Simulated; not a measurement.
# A wrong correction and its price: Sr_Sc in Sc₂Si₂O₇

Sr on a Sc site (Sr_Sc) in Sc₂Si₂O₇ (C2/m), in a supercell of 88 atoms. The total energies were computed with PBEsol. The same total energies are turned into formation energies twice: with the image charges screened by the host's static dielectric constant, and with no image correction.

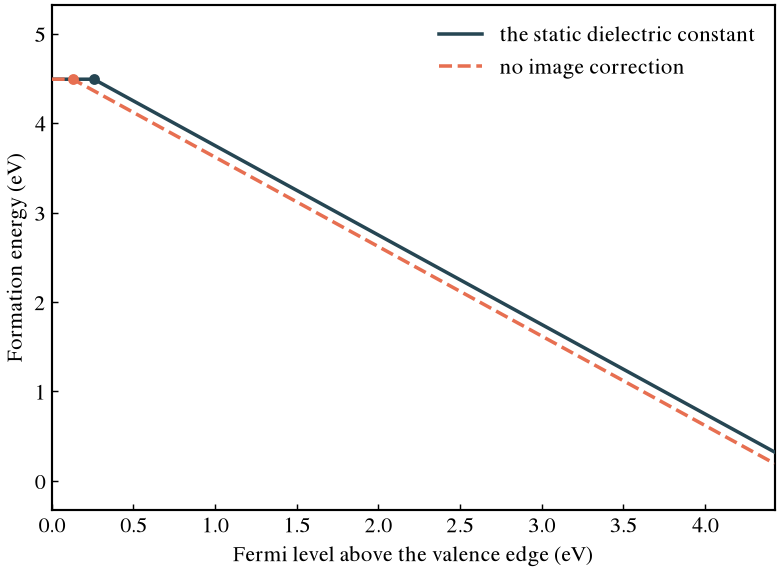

```
charge state  static dielectric constant (eV)  no image correction (eV)  difference (eV)
           0                             4.49                      4.49             0.00
          −1                             4.75                      4.62            −0.13
```

A very large dielectric constant was given, which removes the image correction; the state −1 shifts down by 0.13 eV, while the neutral one stays. ε(0/−1) moves from 0.26 to 0.13 eV above the valence edge. Energies are for the Fermi level at the valence edge, with pure elements as references.

Wall times in the study that this comes from, which may hold more runs than are used here, all on 4 threads of Arm Neoverse V2, shared host:

| run | level | formula | atoms | charge | k-mesh | cutoff | wall time |
| --- | --- | --- | --- | --- | --- | --- | --- |
| cell relaxation | PBEsol | Sc2Si2O7 | 11 | 0 | 6×6×6 | 420 eV | 36 s |
| DFPT phonons | PBEsol | Sc2Si2O7 | 11 | 0 | 5×5×5 | 420 eV | 3.8 min |
| relaxation of atoms | PBEsol | SrSc15Si16O56 | 88 | -1 | 1×1×1 | 420 eV | 55 s |
| relaxation of atoms | PBEsol, spin-polarised | SrSc15Si16O56 | 88 | 0 | 1×1×1 | 420 eV | 3.4 min |
| relaxation of atoms and bands | PBEsol | Sc2Si2O7 | 11 | 0 | 2×2×2 | 420 eV | 11 s |
| SCF, from a saved state | PBEsol | SrSc15Si16O56 | 88 | -1 | 2×2×2 | 420 eV | 2.1 min |
| SCF and fields at the nuclei, from a saved state | PBEsol, spin-polarised | SrSc15Si16O56 | 88 | 0 | 2×2×2 | 420 eV | 7.3 min |
| SCF and bands | PBEsol | Sc2Si2O7 | 11 | 0 | 4×4×4 | 420 eV | 12 s |
| place-levels (post-processing) | PBEsol | SrSc15Si16O56 | 88 | 0 | – | – | 0.15 s |
| place-levels (post-processing) (altered settings) | PBEsol | SrSc15Si16O56 | 88 | 0 | – | – | 0.14 s |

Each time is that of one step. Some steps read the files of earlier runs, which need not all be listed here.
